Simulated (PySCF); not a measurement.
# K2 (SMILES [K][K]): r2SCAN/def2-TZVP

Aim: the vertical singlet–triplet gap of K2 at r2SCAN/def2-TZVP, from 2 runs. The job is set up through a Python script.

The results are computed with PySCF 2.14.0.

5 further runs of the same task are left out: 1 that didn't finish, 4 set aside as unsound or not needed.

## (1) The system as given

K2: 2 atoms, total charge 0, spin state singlet. As SMILES, `[K][K]`. The shape comes from GFN2-xTB, which is rough for such elements, and wasn't checked as a minimum.

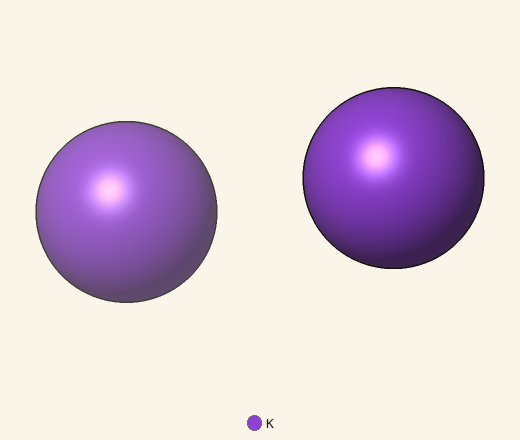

The structure, seen from a chosen angle (potassium purple).

## (2) A single-point energy at r2SCAN/def2-TZVP

File run.py:

```python
from pyscf import gto, dft

mol = gto.Mole()
mol.atom = [
    ('K', (0.000000, 0.000000, 0.000000)),
    ('K', (0.000000, 0.000000, 3.390500)),
]
mol.max_memory = 1860
mol.basis = 'def2-tzvp'
mol.verbose = 4
mol.build()

mf = dft.RKS(mol, xc='r2scan')
mf.conv_tol = 1e-10
mf.grids.level = 5
mf.kernel()
if not mf.converged:
    mf = mf.newton().run(mf.mo_coeff, mf.mo_occ)

e_tot = mf.e_tot
print('Final energy', e_tot)
```

Started as:

```bash
$ OMP_NUM_THREADS=1 python run.py
```

Standard output:

```text
PySCF version 2.14.0

[INPUT] num. atoms = 2
[INPUT] num. electrons = 38
[INPUT] charge = 0
[INPUT] spin (= nelec alpha-beta = 2S) = 0
[INPUT] symmetry False subgroup None
[INPUT] Mole.unit = angstrom
[INPUT] Symbol           X                Y                Z      unit          X                Y                Z       unit  Magmom
[INPUT]  1 K      0.000000000000   0.000000000000   0.000000000000 AA    0.000000000000   0.000000000000   0.000000000000 Bohr   0.0
[INPUT]  2 K      0.000000000000   0.000000000000   3.390500000000 AA    0.000000000000   0.000000000000   6.407116425338 Bohr   0.0

nuclear repulsion = 56.3435992160802
number of shells = 26
number of NR pGTOs = 130
number of NR cGTOs = 66
basis = def2-tzvp
ecp = {}

******** <class 'pyscf.dft.rks.RKS'> ********
method = RKS
initial guess = minao
damping factor = 0
level_shift factor = 0
DIIS = <class 'pyscf.scf.diis.CDIIS'>
diis_start_cycle = 1
diis_space = 8
diis_damp = 0
SCF conv_tol = 1e-10
SCF conv_tol_grad = None
SCF max_cycles = 50
direct_scf = True
direct_scf_tol = 1e-13
XC library pyscf.dft.libxc version 7.0.0
    S. Lehtola, C. Steigemann, M. J.T. Oliveira, and M. A.L. Marques.,  SoftwareX 7, 1–5 (2018)
XC functionals = r2scan
    J. W. Furness, A. D. Kaplan, J. Ning, J. P. Perdew, and J. Sun.,  J. Phys. Chem. Lett. 11, 8208-8215 (2020)
    J. W. Furness, A. D. Kaplan, J. Ning, J. P. Perdew, and J. Sun.,  J. Phys. Chem. Lett. 11, 9248-9248 (2020)
    J. W. Furness, A. D. Kaplan, J. Ning, J. P. Perdew, and J. Sun.,  J. Phys. Chem. Lett. 11, 8208-8215 (2020)
    J. W. Furness, A. D. Kaplan, J. Ning, J. P. Perdew, and J. Sun.,  J. Phys. Chem. Lett. 11, 9248-9248 (2020)
radial grids:
    Treutler-Ahlrichs [JCP 102, 346 (1995); DOI:10.1063/1.469408] (M4) radial grids

becke partition: Becke, JCP 88, 2547 (1988); DOI:10.1063/1.454033
pruning grids: <function nwchem_prune>
grids dens level: 5
symmetrized grids: False
atomic radii adjust function: <function treutler_atomic_radii_adjust>
small_rho_cutoff = 0
Set gradient conv threshold to 1e-05
Initial guess from minao.
tot grids = 86304
init E= -1199.73236360399
  HOMO = -0.11153920229368  LUMO = -0.0625299541727848  gap/eV = 1.33361
cycle= 1 E= -1199.74654020684  delta_E= -0.0142  |g|= 0.086  |ddm|= 1.12
  HOMO = -0.0909165988041707  LUMO = -0.0492927765455455  gap/eV = 1.13264
cycle= 2 E= -1199.74647451235  delta_E= 6.57e-05  |g|= 0.0902  |ddm|= 0.23
  HOMO = -0.0967954575468444  LUMO = -0.0513855557702405  gap/eV = 1.23567
cycle= 3 E= -1199.74870700812  delta_E= -0.00223  |g|= 0.00448  |ddm|= 0.107
  HOMO = -0.0968719709950872  LUMO = -0.0513637403418159  gap/eV = 1.23834
cycle= 4 E= -1199.74871160317  delta_E= -4.6e-06  |g|= 0.00125  |ddm|= 0.0104
  HOMO = -0.0968820849857497  LUMO = -0.0513307564381853  gap/eV = 1.23951
cycle= 5 E= -1199.74871201662  delta_E= -4.13e-07  |g|= 0.000324  |ddm|= 0.00339
  HOMO = -0.0968087372074804  LUMO = -0.0512687370973295  gap/eV = 1.23921
cycle= 6 E= -1199.74871206229  delta_E= -4.57e-08  |g|= 3.5e-05  |ddm|= 0.00194
  HOMO = -0.0968219011776044  LUMO = -0.0512797144319765  gap/eV = 1.23927
cycle= 7 E= -1199.74871206308  delta_E= -7.94e-10  |g|= 2.53e-06  |ddm|= 0.000241
  HOMO = -0.096823129125656  LUMO = -0.0512809704269044  gap/eV = 1.23927
cycle= 8 E= -1199.7487120631  delta_E= -1.55e-11  |g|= 1.07e-07  |ddm|= 6.02e-05
  HOMO = -0.0968231735359568  LUMO = -0.0512810201328358  gap/eV = 1.23927
Extra cycle  E= -1199.74871206309  delta_E= 1.59e-12  |g|= 9.08e-08  |ddm|= 6.52e-07
converged SCF energy = -1199.74871206309
Final energy -1199.7487120630938
```

Wall time 6.6 s (1 thread of Arm Neoverse V2, shared host); peak memory 0.34 GiB.

## (3) The triplet

File run.py:

```python
from pyscf import gto, dft

molecule = gto.M(
    atom='K 0.000000 0.000000 0.000000; K 0.000000 0.000000 3.390500',
    verbose=3,
    basis='def2-tzvp',
    max_memory=1860,
    spin=2,
)

mf = dft.UKS(molecule)
mf.xc = 'r2scan'
mf.conv_tol = 1e-10
mf.grids.level = 5
mf.kernel()
if not mf.converged:
    mf = mf.newton().run(mf.mo_coeff, mf.mo_occ)

energy = mf.e_tot
print('Final energy', energy)
```

Started as:

```bash
$ OMP_NUM_THREADS=1 python run.py
```

Standard output:

```text
WARN: HOMO -0.0625299541727855 >= LUMO -0.111539202293687

converged SCF energy = -1199.72504763786  <S^2> = 2.0003925  2S+1 = 3.0002616
Final energy -1199.7250476378615
```

Run time: 14 s. Hardware: 1 thread of Arm Neoverse V2, shared host; peak memory 0.35 GiB.

## (4) Summary of results

At r2SCAN/def2-TZVP:

| quantity | value |
| --- | --- |
| singlet: total energy | -1199.74871 Eh |
| singlet: dipole moment | 0.00 D |
| singlet: HOMO energy | -2.63 eV |
| singlet: LUMO energy | -1.40 eV |
| singlet: HOMO–LUMO gap | 1.24 eV |
| triplet: total energy | -1199.72505 Eh |
| triplet: dipole moment | 0.00 D |
| triplet: HOMO energy (highest over α and β) | -2.11 eV |
| triplet: LUMO energy (lowest over α and β) | -1.89 eV |
| triplet: ⟨S²⟩ | 2.000 |
| vertical energy of the triplet above the singlet | 0.644 eV |

At this shape the triplet lies 0.64 eV (62.1 kJ/mol) above the singlet.
